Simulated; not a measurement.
## SrO (Fm-3m): S_O, q = 0

One charge state (0) of a substitutional impurity in SrO (Fm-3m), run in a cell of 54 host atoms with 1 O taken out and 1 S put in.

Main program and level: unnamed code; plane-wave PAW DFT, r2SCAN; relaxation and single points of a defect supercell.

**1. The structure**

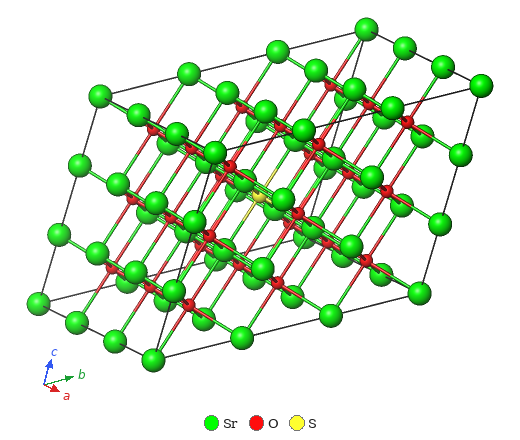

The cell as given, slightly off an axis (strontium green, oxygen red, sulfur yellow). Bonds to atoms that aren't drawn are left out. Some periodic images of atoms are drawn too.

The cell holds 54 atoms: 27 Sr, 26 O and 1 S. Cell: a = 10.947 Å, b = 10.947 Å, c = 10.947 Å, α = 60.0°, β = 60.0°, γ = 60.0°. It derives from SrO (space group Fm-3m). Nearest the centre at fractional (0.667, 0.667, 0.333): S52 at 0.00 Å, Sr27 at 2.58 Å, Sr33 at 2.58 Å, Sr31 at 2.58 Å, Sr43 at 2.58 Å, Sr45 at 2.58 Å, Sr49 at 2.58 Å, O46 at 3.65 Å.

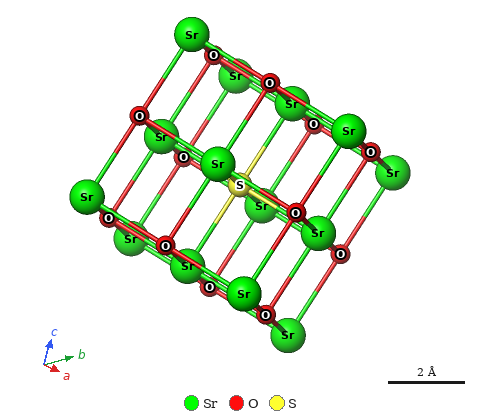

The atoms within 5 Å of the centre.

As a file:

```xyz
54
Lattice="0.0000 7.7404 7.7404 7.7404 0.0000 7.7404 7.7404 7.7404 0.0000" Properties=species:S:1:pos:R:3 pbc="T T T"
Sr    2.5801    2.5801    2.5801
O     0.0000    0.0000    0.0000
Sr    5.1603    5.1603    2.5801
O     2.5801    2.5801    0.0000
Sr    7.7404    7.7404    2.5801
O     5.1603    5.1603    0.0000
Sr    5.1603    2.5801    5.1603
O     2.5801    0.0000    2.5801
Sr    7.7404    5.1603    5.1603
O     5.1603    2.5801    2.5801
Sr   10.3205    7.7404    5.1603
O     7.7404    5.1603    2.5801
Sr    7.7404    2.5801    7.7404
O     5.1603    0.0000    5.1603
Sr   10.3205    5.1603    7.7404
O     7.7404    2.5801    5.1603
Sr   12.9007    7.7404    7.7404
O    10.3205    5.1603    5.1603
Sr    2.5801    5.1603    5.1603
O     0.0000    2.5801    2.5801
Sr    5.1603    7.7404    5.1603
O     2.5801    5.1603    2.5801
Sr    7.7404   10.3205    5.1603
O     5.1603    7.7404    2.5801
Sr    5.1603    5.1603    7.7404
O     2.5801    2.5801    5.1603
Sr    7.7404    7.7404    7.7404
O     5.1603    5.1603    5.1603
Sr   10.3205   10.3205    7.7404
O     7.7404    7.7404    5.1603
Sr    7.7404    5.1603   10.3205
O     5.1603    2.5801    7.7404
Sr   10.3205    7.7404   10.3205
O     7.7404    5.1603    7.7404
Sr   12.9007   10.3205   10.3205
O    10.3205    7.7404    7.7404
Sr    2.5801    7.7404    7.7404
O     0.0000    5.1603    5.1603
Sr    5.1603   10.3205    7.7404
O     2.5801    7.7404    5.1603
Sr    7.7404   12.9007    7.7404
O     5.1603   10.3205    5.1603
Sr    5.1603    7.7404   10.3205
O     2.5801    5.1603    7.7404
Sr    7.7404   10.3205   10.3205
O     5.1603    7.7404    7.7404
Sr   10.3205   12.9007   10.3205
O     7.7404   10.3205    7.7404
Sr    7.7404    7.7404   12.9007
O     5.1603    5.1603   10.3205
Sr   10.3205   10.3205   12.9007
S     7.7404    7.7404   10.3205
Sr   12.9007   12.9007   12.9007
O    10.3205   10.3205   10.3205
```

The host's dielectric constants go in as inputs: 3.86 for the electrons alone, 21.43 with the ions, computed on the host (DFPT, PBEsol, on the r2SCAN cell), and a cell off the functional's own equilibrium shifts the ionic part.

The cell's shortest repeat is 10.9 Å.

**2. Relaxation, r2SCAN**

Random displacements of about 0.05 Å break the site symmetry at the start, so that the relaxation can reach a distorted minimum if there is one. Forces are taken at one point at (¼, ¼, ¼).

q0.relax/input.yaml

```yaml
crystal:
  lattice:
    - [0.0, 2.58013597, 2.58013597]
    - [2.58013597, 0.0, 2.58013597]
    - [2.58013597, 2.58013597, 0.0]
  atoms:
    - { symbol: Sr, position: [0.5, 0.5, 0.5] }
    - { symbol: O, position: [0.0, 0.0, 0.0] }
  supercell: [3, 3, 3]
  defects: [{ substitution: { at: 51, symbol: S } }]
basis:
  ecutwfc: 500
  xc_grid: 2
hamiltonian:
  xc: r2scan
  pseudopotentials: { kind: paw, paw: { folder: soft_1 } }
kpoints:
  mp_grid: { grid: [1, 1, 1], shift: [0.25, 0.25, 0.25] }
scf:
  occupations: { method: fixed }
  max_iter: 100
output:
  forces: true
  charged_corrections: { epsilon: 3.86, static_epsilon: 21.43 }
relax:
  f_tol: 0.02
  max_steps: 80
  random_displacement: { amplitude: 0.05, seed: 6338 }
checkpoint:
  write: "../q0.relax.run"
  compress: false
  write_wavefunctions: true
  write_every: 100000
```

Run with:

```console
> dft run input.yaml --threads 4 --pin off --max-ram 15073MiB --backend cpu --events-out ev --progress --plain --runs-dir out
```

Numbers of over 12 decimals in the logs are rounded to 6 here.

Log:

```text
[... repeated set-up lines and file paths are left out, and long positions are rounded to six places ...]
Engine: dft, aarch64-unknown-linux-gnu
Pseudopotentials: kind: paw
Pseudopotential: Sr, paw, valence charge 10, recommended cutoff 500 eV (meta_gga), soft_1/Sr.paw
Pseudopotential: O, paw, valence charge 6, recommended cutoff 500 eV (meta_gga), soft_1/O.paw
Pseudopotential: S, paw, valence charge 6, recommended cutoff 500 eV (meta_gga), soft_1/S.paw
Functional definition: r2SCAN
  parameter k0 = 0.174
  parameter k1 = 0.065
  parameter a1 = 4.9479
  exchange = r2scan_x(k0 = k0, k1 = k1, a1 = a1)
  correlation = r2scan_c
Crystal: 54 atoms, lattice volume = 927.516 Å³
Basis set: ecut = 500 eV, 23505 PW (Γ), exchange–correlation on 160×160×160 points (8 copies of the dense FFT grid, shifted against one another)
Bands: 270, of which v1, the nominal top of the filled ones, is band 216 counted from 1 (215 counted from 0)
Symmetry: 1 space group operations
k-points: 1
Non-local potential: Sr, projectors of the file, l = 0: 3, l = 1: 2, l = 2: 2
Non-local potential: O, projectors of the file, l = 0: 2, l = 1: 2, l = 2: 1
Non-local potential: S, projectors of the file, l = 0: 2, l = 1: 2, l = 2: 1
PAW form: soft (Blöchl's): semilocal exchange-correlation on the pseudo side does not see the compensation charge
PAW frozen core: Sr, regenerated for the run's functional (the file was generated under x = pbe(κ = 0.804, μ = 0.219515), c = pbe(β = 0.066725))
PAW frozen core: O, regenerated for the run's functional (the file was generated under x = pbe(κ = 0.804, μ = 0.219515), c = pbe(β = 0.066725))
PAW frozen core: S, regenerated for the run's functional (the file was generated under x = pbe(κ = 0.804, μ = 0.219515), c = pbe(β = 0.066725))
PAW one-centre angular grid: Sr, 302 points (default); XC on 160 Gauss nodes
PAW one-centre angular grid: O, 302 points (default); XC on 160 Gauss nodes
PAW one-centre angular grid: S, 302 points (default); XC on 160 Gauss nodes
Initial density: superposition of atomic densities (chi_scale 0.1, normalization cell, long waves kept (reshape's long-wave potential 0.14 eV rms))
Initial wavefunctions: pseudopotential atomic-orbital guess
Functional: x = r2scan, c = r2scan; τ floored in thin density (d = 2e-4 eV/Å³)
SCF iter   1: F=—  HF=-111767.592490 eV  |F-HF|=—  |Δ(HF+E_count)|=         —  Δρ=7.66e-2  dr2=4.69e1  dr2_τ=2.00e0  ethr=3.10e-3  ⟨swp⟩=11.0  Hψ=1040  notcnv=0  defer=51
preconditioner: auto → Resta (q_TF=auto, 2.402 Å⁻¹)  ε∞=3.2  [insulator: Δε(μ)=2.405 eV  Ē_g=16.056 eV  n_scr=228 (ndim 8)  ℏωp=23.7 eV  f_vac=0.000  ε∞_Penn≈3.2]
SCF iter   2: F=—  HF=-111765.516442 eV  |F-HF|=—  |Δ(HF+E_count)|=    2.08e0  Δρ=3.08e-2  dr2=1.11e1  dr2_τ=1.48e0  ethr=3.10e-3  ⟨swp⟩=7.0  Hψ=541  notcnv=0  defer=51
SCF iter   3: F=—  HF=-111765.072722 eV  |F-HF|=—  |Δ(HF+E_count)|=   4.44e-1  Δρ=1.56e-2  dr2=2.64e0  dr2_τ=1.20e-1  ethr=2.57e-3  ⟨swp⟩=4.0  Hψ=342  notcnv=0  defer=51
SCF iter   4: F=—  HF=-111765.874661 eV  |F-HF|=—  |Δ(HF+E_count)|=   8.02e-1  Δρ=3.91e-3  dr2=1.22e-1  dr2_τ=1.27e-2  ethr=6.11e-4  ⟨swp⟩=6.0  Hψ=516  notcnv=0  defer=52
SCF iter   5: F=—  HF=-111765.904760 eV  |F-HF|=—  |Δ(HF+E_count)|=   3.01e-2  Δρ=2.34e-3  dr2=4.10e-2  dr2_τ=4.66e-3  ethr=2.81e-5  ⟨swp⟩=5.0  Hψ=417  notcnv=0  defer=54
SCF iter   6: F=—  HF=-111765.897619 eV  |F-HF|=—  |Δ(HF+E_count)|=   7.14e-3  Δρ=4.87e-4  dr2=1.26e-3  dr2_τ=2.18e-4  ethr=9.50e-6  ⟨swp⟩=2.0  Hψ=411  notcnv=0  defer=52
SCF iter   7: F=—  HF=-111765.900153 eV  |F-HF|=—  |Δ(HF+E_count)|=   2.53e-3  Δρ=9.99e-5  dr2=5.47e-5  dr2_τ=9.76e-6  ethr=2.92e-7  ⟨swp⟩=2.0  Hψ=354  notcnv=0  defer=52
SCF iter   8: F=—  HF=-111765.900204 eV  |F-HF|=—  |Δ(HF+E_count)|=   5.11e-5  Δρ=4.64e-5  dr2=1.58e-5  dr2_τ=1.90e-6  ethr=2.31e-9  ⟨swp⟩=5.0  Hψ=1004  notcnv=0
SCF iter   9: F=-111765.900201 eV  HF=-111765.900202 eV  |F-HF|=3.29e-7  |Δ(HF+E_count)|=   2.37e-6  Δρ=1.23e-5  dr2=9.81e-7  dr2_τ=1.66e-7  ethr=2.31e-9  ⟨swp⟩=5.0  Hψ=777  notcnv=0
SCF 1 converged in 9 iterations: F = -111765.900201 eV  dr2 = 9.81e-7
  greatest PAW one-centre occupation: 0.989 electrons in one spin orbital (limit 2), on the Sr atom at site 30 (counted from 0), in its partial waves of l = 0
relax step   1: F+E_penalty+E_count = -111765.90020150 eV  Δ(F+E_penalty+E_count) = +0.000e0 eV  max|allowed force component| = 3.749e0 eV/Å  Δτ_max = 0.0000 Å  (9 SCF iters, dr2 threshold 1.00e-5 eV, accepted)
[... the SCF cycles and remarks between the steps are left out from here to the last step ...]
relax step   2: F+E_penalty+E_count = -111767.73182937 eV  Δ(F+E_penalty+E_count) = -1.832e0 eV  max|allowed force component| = 5.206e-1 eV/Å  Δτ_max = 0.1950 Å  (6 SCF iters, dr2 threshold 1.00e-4 eV, accepted)
relax step   3: F+E_penalty+E_count = -111767.98499252 eV  Δ(F+E_penalty+E_count) = -2.532e-1 eV  max|allowed force component| = 5.747e-2 eV/Å  Δτ_max = 0.0713 Å  (6 SCF iters, dr2 threshold 1.69e-5 eV, accepted)
SCF iter   1: F=—  HF=-111767.984211 eV  |F-HF|=—  |Δ(HF+E_count)|=         —  Δρ=4.31e-4  dr2=1.16e-3  dr2_τ=1.87e-2  ethr=2.56e-6  ⟨swp⟩=6.0  Hψ=700  notcnv=0  defer=52
SCF iter   2: F=—  HF=-111767.985500 eV  |F-HF|=—  |Δ(HF+E_count)|=   1.29e-3  Δρ=1.89e-4  dr2=2.53e-4  dr2_τ=2.52e-5  ethr=2.68e-7  ⟨swp⟩=2.0  Hψ=502  notcnv=0  defer=52
SCF iter   3: F=—  HF=-111767.985490 eV  |F-HF|=—  |Δ(HF+E_count)|=   1.01e-5  Δρ=8.16e-5  dr2=4.88e-5  dr2_τ=7.22e-6  ethr=5.85e-8  ⟨swp⟩=2.0  Hψ=386  notcnv=0  defer=52
SCF iter   4: F=—  HF=-111767.987246 eV  |F-HF|=—  |Δ(HF+E_count)|=   1.76e-3  Δρ=2.50e-5  dr2=4.53e-6  dr2_τ=6.07e-7  ethr=1.13e-8  ⟨swp⟩=2.0  Hψ=412  notcnv=0  defer=52
SCF iter   5: F=—  HF=-111767.987249 eV  |F-HF|=—  |Δ(HF+E_count)|=   2.16e-6  Δρ=6.98e-6  dr2=3.65e-7  dr2_τ=5.87e-8  ethr=1.05e-9  ⟨swp⟩=2.0  Hψ=399  notcnv=0  defer=52
SCF iter   6: F=-111767.987249 eV  HF=-111767.987249 eV  |F-HF|=1.42e-8  |Δ(HF+E_count)|=   1.92e-7  Δρ=2.63e-6  dr2=4.47e-8  dr2_τ=5.56e-9  ethr=2.31e-11  ⟨swp⟩=5.0  Hψ=962  notcnv=0
SCF 4 converged in 6 iterations: F = -111767.987249 eV  dr2 = 4.47e-8
relax step   4: F+E_penalty+E_count = -111767.98724876 eV  Δ(F+E_penalty+E_count) = -2.256e-3 eV  max|allowed force component| = 8.362e-3 eV/Å  Δτ_max = 0.0062 Å  (6 SCF iters, accepted)
NSCF: frozen V_eff on 1 k-points
the band table was solved once a step of the walk had ended and its energy, with any forces and stress, was formed, with the checks that follow a solve (1416 applications of the Hamiltonian). They found nothing against the state; [...]
iter 1 solved again at ethr=1.03e-11 eV; its pass at ethr=3.10e-3 eV (dr2=4.45e-8 eV) is discarded
SCF iter   1: F=—  HF=-111767.987249 eV  |F-HF|=—  |Δ(HF+E_count)|=         —  Δρ=2.62e-6  dr2=4.45e-8  dr2_τ=5.55e-9  ethr=1.03e-11  ⟨swp⟩=1.0  Hψ=751  notcnv=0
SCF iter   2: F=-111767.987249 eV  HF=-111767.987249 eV  |F-HF|=2.17e-9  |Δ(HF+E_count)|=   2.14e-9  Δρ=1.14e-6  dr2=7.95e-9  dr2_τ=1.67e-9  ethr=1.03e-11  ⟨swp⟩=4.0  Hψ=759  notcnv=0
SCF 5 converged in 2 iterations: F = -111767.987249 eV  dr2 = 7.95e-9
NSCF: frozen V_eff on 1 k-points
the band table was solved once a step of the walk had ended and its energy, with any forces and stress, was formed, with the checks that follow a solve (960 applications of the Hamiltonian). They found nothing against the state; [...]
SCF converged after 2 iterations
Free energy (F): -111767.987249 eV
Harris-Foulkes:  -111767.987249 eV  (|F-HF|=2.17e-9)
Internal energy: -111767.987249 eV  (E = F + TS)
E sigma→0 (E₀):  -111767.987249 eV
Fermi energy:    7.653295 eV
--- Per-component energies (eV) ---
  E_band       = -1858.451621
  E_kinetic    = 10906.107463
  E_local      = -23739.748276  (includes V_loc(G=0)·N_el)
  E_nonlocal   = 7660.400456
  E_hartree    = 6338.616196
  E_xc         = -6447.526290
  E_vxc        = -7441.749042  (∫ρ·V_xc dr)
  E_paw        = -78114.242094  (= ΣΔE_a)
  E_vpaw       = -2344.919109  (= ΣTr[D̂ρ^β])
  E_aug_tail   = 0.007221  (compensation charges beyond the density's cutoff)
  E_vtau       = 424.214449  (kinetic-family band-sum trace: ∫τ·v_τ [+ j·A + Jᵃ·Aᵃ] dr)
  E_ewald      = -28366.718711
  E_core_change = -4.883213  (= ΣΔE_core)
  E_smearing   = -0.000000  (= −TS)
  E_closure    = 0.000000  (closes the sum)
  Σ components = -111767.987249   (vs F -111767.987249, Δ=0.00e0)
--- Forces (eV/Å), atoms counted from 1 ---
  atom   1  Sr     0.00049347     0.00054400    -0.00016299
  atom   2  O     -0.00002385    -0.00009196     0.00023944
  [... 24 atoms left out ...]
  atom  27  Sr    -0.00171416     0.00014259     0.00836869
  [... 3 atoms left out ...]
  atom  31  Sr    -0.00010770     0.00773480     0.00000673
  [... 1 atom left out ...]
  atom  33  Sr    -0.00776249     0.00062392     0.00072621
  [... 2 atoms left out ...]
  atom  36  O      0.00105507     0.00001552    -0.00117791
  [... 6 atoms left out ...]
  atom  43  Sr     0.00809676     0.00009972    -0.00052810
  [... 1 atom left out ...]
  atom  45  Sr    -0.00057323    -0.00738765     0.00055245
  [... 2 atoms left out ...]
  atom  48  O      0.00017569     0.00080842    -0.00135457
  atom  49  Sr     0.00084568     0.00005002    -0.00794304
  [... 2 atoms left out ...]
  atom  52  S     -0.00029344    -0.00003446    -0.00036224
  [... 1 atom left out ...]
  atom  54  O      0.00160805     0.00108656    -0.00061323
  max |Σ_I F_I| component: 2.16e-3 eV/Å
--- Band table (eV) ---
  k-point 0: bands = ["-25.7266", "-25.6711", "-25.6465", "-25.6464", [... 262 left out ...] "15.6491", "15.6492", "15.6645", "15.9619"]
--- Relaxed structure (4 steps of the walk, 4 accepted, 0 SCFs on fresh bases) ---
  F+E_penalty+E_count = -111767.98724876 eV   max|allowed force component| = 8.362e-3 eV/Å
  atoms:
    - { symbol: Sr, position: [0.166527, 0.167091, 0.166234] }
    - { symbol: O, position: [0.002411, 0.002974, -0.003471] }
    [... 24 atoms left out ...]
    - { symbol: Sr, position: [0.488704, 0.489340, 0.510225] }
    [... 3 atoms left out ...]
    - { symbol: Sr, position: [0.488733, 0.844961, 0.154567] }
    [... 1 atom left out ...]
    - { symbol: Sr, position: [0.488635, 0.844926, 0.510171] }
    [... 2 atoms left out ...]
    - { symbol: O, position: [0.329919, 0.667113, 0.668988] }
    [... 6 atoms left out ...]
    - { symbol: Sr, position: [0.844397, 0.489309, 0.154552] }
    [... 1 atom left out ...]
    - { symbol: Sr, position: [0.844325, 0.489240, 0.510182] }
    [... 2 atoms left out ...]
    - { symbol: O, position: [0.666536, 0.330494, 0.668983] }
    - { symbol: Sr, position: [0.844335, 0.844883, 0.154498] }
    [... 2 atoms left out ...]
    - { symbol: S, position: [0.666534, 0.667108, 0.332375] }
    [... 1 atom left out ...]
    - { symbol: O, position: [0.666510, 0.667085, 0.668964] }
```

Wall time 1.7 min (4 threads of Arm Neoverse V1, shared host); peak memory 2.2 GiB; 6.6 min of CPU time.

Step by step:

| step | energy less that of the first step (eV) | largest force component (eV/Å) |
| --- | --- | --- |
| 1 | 0.0000 | 3.7486 |
| 2 | -1.8316 | 0.5206 |
| 3 | -2.0848 | 0.0575 |
| 4 | -2.0870 | 0.0084 |

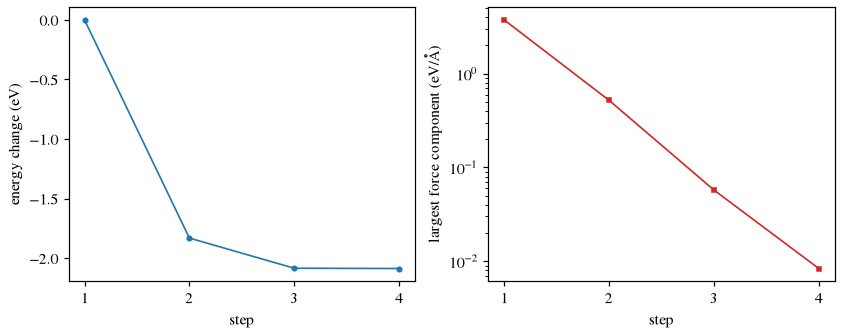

Energy and largest force along the relaxation.

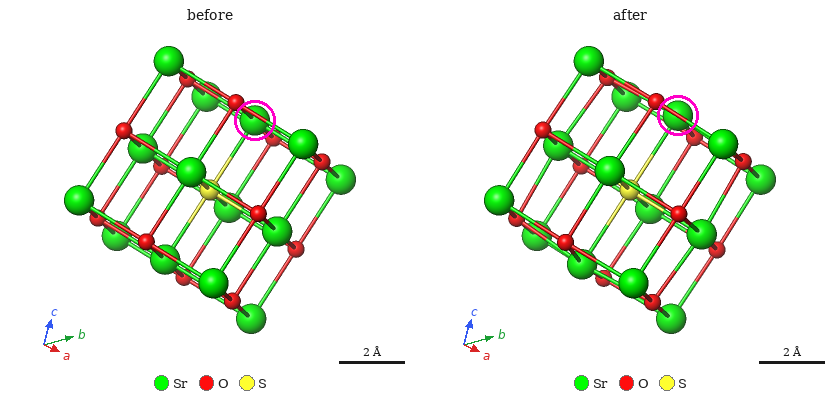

Before and after: the atoms that start within 5 Å of the centre. Sr33, which moves most, is ringed if it is among them.

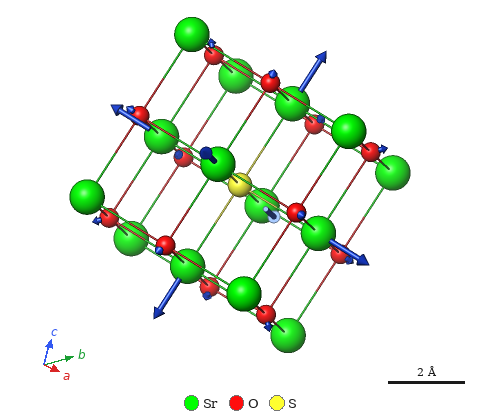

Displacements in the relaxation from the typed sites near the centre, exaggerated, the mean shift taken out; the longest in the cell stands for 0.17 Å.

The atoms that moved most (Å, from the sites as typed, ahead of the random displacement, the mean shift of all atoms taken out):

| atom | dx | dy | dz | length |
| --- | --- | --- | --- | --- |
| Sr33 | 0.173 | -0.001 | -0.001 | 0.173 |
| Sr43 | -0.172 | 0.000 | 0.001 | 0.172 |
| Sr45 | 0.000 | 0.172 | -0.001 | 0.172 |
| Sr31 | 0.000 | -0.172 | 0.000 | 0.172 |
| Sr49 | -0.001 | -0.001 | 0.172 | 0.172 |
| Sr27 | 0.001 | 0.000 | -0.172 | 0.172 |
| O24 | 0.040 | 0.000 | 0.000 | 0.040 |
| O12 | 0.000 | 0.040 | 0.000 | 0.040 |

The largest force component ends at 0.0084 eV/Å, within the tolerance of 0.02 eV/Å. The energy fell by 2.09 eV, counted from the randomly displaced start.

Neighbours of S52 at the end:

| atom | distance (Å) |
| --- | --- |
| Sr49 | 2.752 |
| Sr45 | 2.752 |
| Sr27 | 2.752 |
| Sr31 | 2.753 |
| Sr33 | 2.753 |
| Sr43 | 2.753 |
| O40 | 3.684 |
| O46 | 3.684 |
| O34 | 3.684 |
| O50 | 3.684 |
| O54 | 3.684 |
| O16 | 3.684 |
| O38 | 3.685 |
| O48 | 3.685 |
| O36 | 3.685 |
| O22 | 3.685 |

[end of part 1 of 2]

[Logs are printed without paths, hosts, clocks, repeated set-up lines and the standing remarks that a program may print on its own settings, such as how far it seeks lower states.]

[Hosts, paths, dates, database ids (printed as entryN), source tags and the programs' standing remarks are cut or masked in the printed files.]

[A defect's name tells the site on which it was built; relaxed atoms can leave that site.]

[For some hosts the program warned that the k-mesh of the response run may be too coarse for force constants and the static dielectric constant; such warnings are not shown here.]
